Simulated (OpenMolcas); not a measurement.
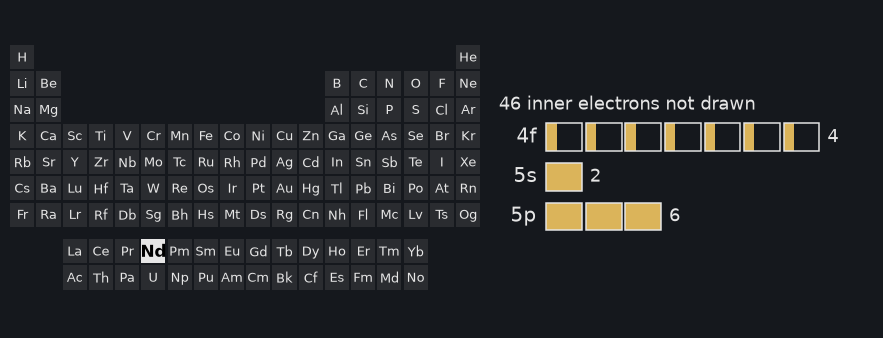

Left, the place of neodymium in the periodic table; right, the outer shells of the leading configuration of the lowest level: a box for each of the 2l + 1 orbitals, shaded by the share of the shell that is filled, with the electron count at the right.

**Nd²⁺: multiconfigurational calculation (part 1 of 2)**

- system: Nd²⁺, among 8 point charges of −1.5 e at 2.7 Å, hexagonal bipyramid (D6h), axial distortion 1.18, whose field is part of the energies.
- method: state-averaged CASSCF, active space 4 electrons in the shell 4f, basis ANO-RCC-VDZP, DKH2 scalar Hamiltonian, spin-orbit coupling by RASSI with atomic mean-field integrals (OpenMolcas)

### The input
```
&GATEWAY
Coord
1

Nd 0.0 0.0 0.0
Basis=ANO-RCC-VDZP
Group=XYZ
NoMove
AngMom=0.0 0.0 0.0
AMFI
XField
4 Angstrom 0
2.700000 0.000000 0.000000 -1.500000
1.350000 2.338269 0.000000 -1.500000
1.350000 -2.338269 0.000000 -1.500000
0.000000 0.000000 3.186000 -1.500000
&SEWARD
&RASSCF
FileOrb=start.orb
Symmetry=1
Spin=5
nActEl=4 0 0
Inactive=15 12
Ras2=0 7
CIRoot=35 35 1
SDav=35
CIMx=300
Iter=120 100
PrWF=0.3
OrbListing=Nothing
MaxOrb=0
>>> COPY $Project.JobIph JOB001
&RASSCF
FileOrb=start.orb
Symmetry=1
Spin=3
nActEl=4 0 0
Inactive=15 12
Ras2=0 7
CIRoot=162 162 1
SDav=210
CIMx=300
Iter=120 100
PrWF=0.3
OrbListing=Nothing
MaxOrb=0
CIOnly
>>> COPY $Project.JobIph JOB002
&RASSCF
FileOrb=start.orb
Symmetry=1
Spin=1
nActEl=4 0 0
Inactive=15 12
Ras2=0 7
CIRoot=162 162 1
SDav=196
CIMx=300
Iter=120 100
PrWF=0.3
OrbListing=Nothing
MaxOrb=0
CIOnly
>>> COPY $Project.JobIph JOB003
&RASSI
NrOfJobIphs=3 32 106 31
1 2 3 4 5 6 7 8 9 10 11 12 13 14 15 16 17 18 19 20 21 22 23 24 25 26 27
28 29 30 31 32
1 2 3 4 5 6 7 8 9 10 11 12 13 14 15 16 17 18 19 20 21 22 23 24 25 26 27
28 29 30 31 32 33 34 35 36 37 38 39 40 41 42 43 44 45 46 47 48 49 50 51
52 53 54 55 56 57 58 59 60 61 62 63 64 65 66 67 68 69 70 71 72 73 74 75
76 77 78 79 80 81 82 83 84 85 86 87 88 89 90 91 92 93 94 95 96 97 98 99
100 101 102 103 104 105 106
1 2 3 4 5 6 7 8 9 10 11 12 13 14 15 16 17 18 19 20 21 22 23 24 25 26 27
28 29 30 31
IphNames
JOB001
JOB002
JOB003
EJob
SpinOrbit
DIPRint=1.0
SOCoupling=1000.0
Subsets=2
Property=9
'ANGMOM' 1 'ANGMOM' 2 'ANGMOM' 3 'MLTPL  1' 1 'MLTPL  1' 2 'MLTPL  1' 3
'AMFI' 1 'AMFI' 2 'AMFI' 3
SOProperty=3
'ANGMOM' 1 'ANGMOM' 2 'ANGMOM' 3
```

The file start.orb holds starting orbitals from an earlier step. A driver script formed the levels outside the program, from RASSI's spin-orbit matrix and the active-space energies, averaged over the components of each term or state.

Hardware: 1 thread of Arm Neoverse V1, 24 GiB of memory available, shared host.

Launched with:
```bash
OMP_NUM_THREADS=1 MOLCAS_MEM=2252 MOLCAS_PROJECT=a pymolcas a.inp > a.log  # once for each step of the input, in one work folder
```

### The program's output (extracts)
```
--- SEWARD ---
Basis set label: ND.ANO-RCC...7S6P4D2F1G.

      Electronic valence basis set:
      ------------------
      Associated Effective Charge  60.000000 au
      Associated Actual Charge     60.000000 au
      Nuclear Model: Point charge

      Shell  nPrim  nBasis  Cartesian Spherical Contaminant
         s      25       7        X
         p      22       6        X
         d      15       4                 X
         f      11       2                 X
         g       4       1                 X
                  Relativistic Douglas-Kroll-Hess integrals:
                    - DKH order of Hamiltonian: 2
                    - DKH order of Properties : 0
                  Atomic mean-field integrals
--- RASSCF ---
Wave function specifications:
      -----------------------------

      Number of closed shell electrons          54
      Number of electrons in active shells       4
      Max number of holes in RAS1 space          0
      Max nr of electrons in RAS3 space          0
      Number of inactive orbitals               27
      Number of active orbitals                  7
      Number of secondary orbitals              34
      Spin quantum number                      2.0
      State symmetry                             1
Orbital specifications:
      -----------------------

      Symmetry species                           1   2
                                                ag  au
      Frozen orbitals                            0   0
      Inactive orbitals                         15  12
      Active orbitals                            0   7
      RAS1 orbitals                              0   0
      RAS2 orbitals                              0   7
      RAS3 orbitals                              0   0
      Secondary orbitals                        21  13
      Deleted orbitals                           0   0
      Number of basis functions                 36  32
      Number of CSFs                            35
      Number of root(s) required                35
      Iter CI   SX   CI       RASSCF       Energy    max ROT     max BLB   max BLB  Level Ln srch  Step   QN
          iter iter root      energy       change     param      element    value   shift minimum  type update
 Nr of preliminary CI iterations:   1
      Total energies have been shifted. Add                -9000.00 au
        1   1   10    0  -619.92295965    0.00E+00  -3.36E-02   12  25 2  6.64E-02*  0.91   0.00    SX    NO
        2   1    9    0  -619.93574342   -1.28E-02*  9.26E-03   14  27 1 -2.41E-02*  0.83   0.00    SX    NO
        3   1    9    0  -619.93725633   -1.51E-03*  7.04E-03   12  25 2  9.36E-03*  0.84   0.00    SX    NO
        4   1    9    0  -619.93754250   -2.86E-04*  4.58E-03   10  20 2  5.06E-03*  0.84   0.00    SX    NO
        5   1    8    0  -619.93762129   -7.88E-05*  5.03E-03   10  20 2  2.51E-03*  0.84   2.12    LS   YES
        6   1    9    0  -619.93765169   -3.04E-05* -4.43E-03   12  25 1  2.39E-03*  0.84   1.02    QN   YES
        7   1    8    0  -619.93767021   -1.85E-05*  5.35E-03   15  20 1  9.46E-04*  0.84   1.27    QN   YES
        8   1    8    0  -619.93767916   -8.96E-06*  7.85E-03   12  25 2 -8.47E-04*  0.83   2.50    LS   YES
        9   1    9    0  -619.93768435   -5.19E-06* -4.61E-03   10  23 1 -1.32E-03*  0.83   1.04    QN   YES
       10   1    8    0  -619.93769069   -6.34E-06* -6.80E-03   13  26 1 -6.63E-04*  0.83   2.50    LS   YES
       11   1    8    0  -619.93769463   -3.94E-06*  4.24E-03   15  20 1 -8.03E-04*  0.83   1.12    QN   YES
       12   1    8    0  -619.93769775   -3.12E-06*  6.27E-03   12  25 2  5.19E-04*  0.83   2.50    LS   YES
       13   1    8    0  -619.93769989   -2.14E-06* -1.97E-03   10  30 2  3.67E-04*  0.83   1.23    QN   YES
       14   1    8    0  -619.93770090   -1.01E-06* -1.81E-03   10  30 2  3.07E-04*  0.83   1.92    LS   YES
       15   1    7    0  -619.93770121   -3.04E-07*  1.94E-04   15  20 1  3.12E-04*  0.83   1.00    QN   YES
       16   1    6    0  -619.93770139   -1.89E-07*  8.09E-05   15  20 1  9.62E-05   0.83   1.42    LS   YES
       17   1    6    0  -619.93770141   -1.78E-08*  1.38E-04   10  23 2  7.14E-05   0.83   1.00    QN   YES
       18   1    6    0  -619.93770142   -7.26E-09   4.30E-05   10  23 2  3.35E-05   0.83   1.75    QN   YES
      Convergence after 18 iterations
       19   1    6    0  -619.93770142   -2.04E-09   4.30E-05   12  25 2 -5.86E-06   0.83   1.75    QN   YES
      Natural orbitals and occupation numbers for root  1
      sym 2:   0.470253   0.499691   0.500861   0.997994   0.500861   0.499691   0.530649
      Natural orbitals and occupation numbers for root  2
      sym 2:   0.493539   0.500000   0.500000   1.000000   0.500000   0.500000   0.506461
      Natural orbitals and occupation numbers for root  3
      sym 2:   0.556754   0.556100   0.997494   0.002506   0.999999   0.443246   0.443901
::    RASSCF root number  1 Total energy:  -9620.00028623
::    RASSCF root number  2 Total energy:  -9620.00027646
::    RASSCF root number  3 Total energy:  -9619.99990085
::    RASSCF root number  4 Total energy:  -9619.99990085
::    RASSCF root number  5 Total energy:  -9619.99903966
::    RASSCF root number  6 Total energy:  -9619.99903966
::    RASSCF root number  7 Total energy:  -9619.99840544
::    RASSCF root number  8 Total energy:  -9619.99764394
::    RASSCF root number  9 Total energy:  -9619.99719507
::    RASSCF root number 10 Total energy:  -9619.99719507
::    RASSCF root number 11 Total energy:  -9619.99676577
::    RASSCF root number 12 Total energy:  -9619.99676577
::    RASSCF root number 13 Total energy:  -9619.99661814
::    RASSCF root number 14 Total energy:  -9619.93954917
::    RASSCF root number 15 Total energy:  -9619.93954917
::    RASSCF root number 16 Total energy:  -9619.93953632
::    RASSCF root number 17 Total energy:  -9619.93953631
::    RASSCF root number 18 Total energy:  -9619.93901889
::    RASSCF root number 19 Total energy:  -9619.93797860
::    RASSCF root number 20 Total energy:  -9619.93635773
::    RASSCF root number 21 Total energy:  -9619.93583155
::    RASSCF root number 22 Total energy:  -9619.90393430
::    RASSCF root number 23 Total energy:  -9619.90393430
::    RASSCF root number 24 Total energy:  -9619.90358563
::    RASSCF root number 25 Total energy:  -9619.90288248
::    RASSCF root number 26 Total energy:  -9619.90288248
::    RASSCF root number 27 Total energy:  -9619.90150490
::    RASSCF root number 28 Total energy:  -9619.90150490
::    RASSCF root number 29 Total energy:  -9619.90133548
::    RASSCF root number 30 Total energy:  -9619.90104014
--- RASSCF ---
Wave function specifications:
      -----------------------------

      Number of closed shell electrons          54
      Number of electrons in active shells       4
      Max number of holes in RAS1 space          0
      Max nr of electrons in RAS3 space          0
      Number of inactive orbitals               27
      Number of active orbitals                  7
      Number of secondary orbitals              34
      Spin quantum number                      1.0
      State symmetry                             1
Orbital specifications:
      -----------------------

      Symmetry species                           1   2
                                                ag  au
      Frozen orbitals                            0   0
      Inactive orbitals                         15  12
      Active orbitals                            0   7
      RAS1 orbitals                              0   0
      RAS2 orbitals                              0   7
      RAS3 orbitals                              0   0
      Secondary orbitals                        21  13
      Deleted orbitals                           0   0
      Number of basis functions                 36  32
      Number of CSFs                           210
      Number of root(s) required               162
      Iter CI   SX   CI       RASSCF       Energy    max ROT     max BLB   max BLB  Level Ln srch  Step   QN
          iter iter root      energy       change     param      element    value   shift minimum  type update
 Nr of preliminary CI iterations:   1
        1   1    0    0 -9619.85608839    0.00E+00   0.00E+00   18  31 2 -7.49E-03*  0.00   0.00    SX    NO
      Natural orbitals and occupation numbers for root  1
      sym 2:   0.489572   0.606279   0.589177   0.585885   0.589177   0.606279   0.533630
      Natural orbitals and occupation numbers for root  2
      sym 2:   0.492810   0.595745   0.598562   0.579081   0.595669   0.600697   0.537436
      Natural orbitals and occupation numbers for root  3
      sym 2:   0.492841   0.597538   0.595611   0.578799   0.598640   0.599185   0.537385
::    RASSCF root number  1 Total energy:  -9619.92764743
::    RASSCF root number  2 Total energy:  -9619.92756607
::    RASSCF root number  3 Total energy:  -9619.92756607
::    RASSCF root number  4 Total energy:  -9619.92734941
::    RASSCF root number  5 Total energy:  -9619.92734941
::    RASSCF root number  6 Total energy:  -9619.92710538
::    RASSCF root number  7 Total energy:  -9619.92701643
::    RASSCF root number  8 Total energy:  -9619.92678812
::    RASSCF root number  9 Total energy:  -9619.92678812
::    RASSCF root number 10 Total energy:  -9619.92658488
::    RASSCF root number 11 Total energy:  -9619.92658488
::    RASSCF root number 12 Total energy:  -9619.92640642
::    RASSCF root number 13 Total energy:  -9619.92640402
::    RASSCF root number 14 Total energy:  -9619.92604423
::    RASSCF root number 15 Total energy:  -9619.92604423
::    RASSCF root number 16 Total energy:  -9619.91003330
::    RASSCF root number 17 Total energy:  -9619.91003330
::    RASSCF root number 18 Total energy:  -9619.90917635
::    RASSCF root number 19 Total energy:  -9619.90917635
::    RASSCF root number 20 Total energy:  -9619.90745694
::    RASSCF root number 21 Total energy:  -9619.90739901
::    RASSCF root number 22 Total energy:  -9619.90557020
::    RASSCF root number 23 Total energy:  -9619.90557020
::    RASSCF root number 24 Total energy:  -9619.90414669
::    RASSCF root number 25 Total energy:  -9619.90414669
::    RASSCF root number 26 Total energy:  -9619.90359035
::    RASSCF root number 27 Total energy:  -9619.90159622
::    RASSCF root number 28 Total energy:  -9619.90159622
::    RASSCF root number 29 Total energy:  -9619.90095021
::    RASSCF root number 30 Total energy:  -9619.90072179
--- RASSCF ---
Wave function specifications:
      -----------------------------

      Number of closed shell electrons          54
      Number of electrons in active shells       4
      Max number of holes in RAS1 space          0
      Max nr of electrons in RAS3 space          0
      Number of inactive orbitals               27
      Number of active orbitals                  7
      Number of secondary orbitals              34
      Spin quantum number                      0.0
      State symmetry                             1
Orbital specifications:
      -----------------------

      Symmetry species                           1   2
                                                ag  au
      Frozen orbitals                            0   0
      Inactive orbitals                         15  12
      Active orbitals                            0   7
      RAS1 orbitals                              0   0
      RAS2 orbitals                              0   7
      RAS3 orbitals                              0   0
      Secondary orbitals                        21  13
      Deleted orbitals                           0   0
      Number of basis functions                 36  32
      Number of CSFs                           196
      Number of root(s) required               162
      Iter CI   SX   CI       RASSCF       Energy    max ROT     max BLB   max BLB  Level Ln srch  Step   QN
          iter iter root      energy       change     param      element    value   shift minimum  type update
 Nr of preliminary CI iterations:   1
        1   1    0    0 -9619.79537618    0.00E+00   0.00E+00   18  31 2 -1.28E-02*  0.00   0.00    SX    NO
      Natural orbitals and occupation numbers for root  1
      sym 2:   0.349103   0.717080   0.421622   0.954243   0.421621   0.717080   0.419252
      Natural orbitals and occupation numbers for root  2
      sym 2:   0.212236   0.407946   0.747039   0.896268   0.690569   0.635939   0.410003
      Natural orbitals and occupation numbers for root  3
      sym 2:   0.220471   0.670154   0.327747   0.899145   0.729353   0.653476   0.499653
::    RASSCF root number  1 Total energy:  -9619.88594616
::    RASSCF root number  2 Total energy:  -9619.88581449
::    RASSCF root number  3 Total energy:  -9619.88581449
::    RASSCF root number  4 Total energy:  -9619.88543700
::    RASSCF root number  5 Total energy:  -9619.88543700
::    RASSCF root number  6 Total energy:  -9619.88503399
::    RASSCF root number  7 Total energy:  -9619.88440878
::    RASSCF root number  8 Total energy:  -9619.88378573
::    RASSCF root number  9 Total energy:  -9619.88378573
::    RASSCF root number 10 Total energy:  -9619.88274412
::    RASSCF root number 11 Total energy:  -9619.88274412
::    RASSCF root number 12 Total energy:  -9619.88147761
::    RASSCF root number 13 Total energy:  -9619.88146894
::    RASSCF root number 14 Total energy:  -9619.87989931
::    RASSCF root number 15 Total energy:  -9619.87989931
::    RASSCF root number 16 Total energy:  -9619.87780037
::    RASSCF root number 17 Total energy:  -9619.87780037
::    RASSCF root number 18 Total energy:  -9619.87132097
::    RASSCF root number 19 Total energy:  -9619.87132097
::    RASSCF root number 20 Total energy:  -9619.86937886
::    RASSCF root number 21 Total energy:  -9619.86937886
::    RASSCF root number 22 Total energy:  -9619.86909943
::    RASSCF root number 23 Total energy:  -9619.86293140
::    RASSCF root number 24 Total energy:  -9619.86293140
::    RASSCF root number 25 Total energy:  -9619.86202710
::    RASSCF root number 26 Total energy:  -9619.86178780
::    RASSCF root number 27 Total energy:  -9619.85933536
::    RASSCF root number 28 Total energy:  -9619.85933536
::    RASSCF root number 29 Total energy:  -9619.85713386
::    RASSCF root number 30 Total energy:  -9619.85713386
```

(Continued in part 2.) Outcome of the run: converged.

The OpenMolcas run behind this needed 67 s on one thread of Arm Neoverse V1. The machine was shared with other jobs.
